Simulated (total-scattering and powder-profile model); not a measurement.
# EuCu₂Sb₂: how vibrations blur the distances

EuCu₂Sb₂ (space group P4/nmm, No. 129); a = 4.532 Å and c = 10.641 Å (computed by DFT). G(r) was computed for X-rays from the same positions with three strengths of thermal motion, and cut at Q = 18 Å⁻¹.

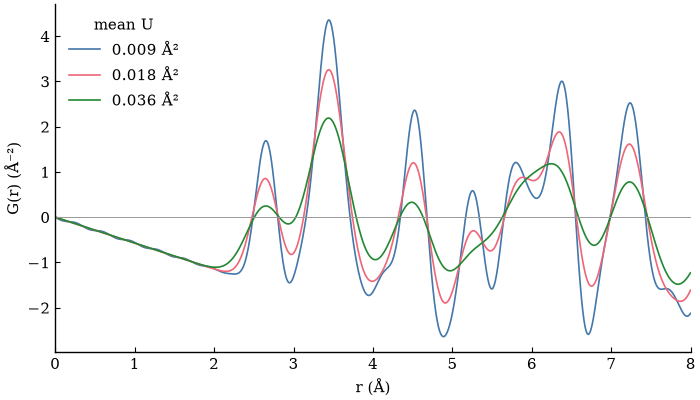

The highest peak shown, at 3.44 Å, sinks from 4.4 to 2.2 Å⁻² as the mean square displacement of the atoms (along one direction) goes from 0.009 to 0.036 Å². A pair's distance spreads by the displacements of both atoms, so its peak has the variance Uᵢ + Uⱼ; the number of pairs, and with it the area, stays. The model lets near neighbours move partly together, which keeps the first peaks sharper than the far ones.
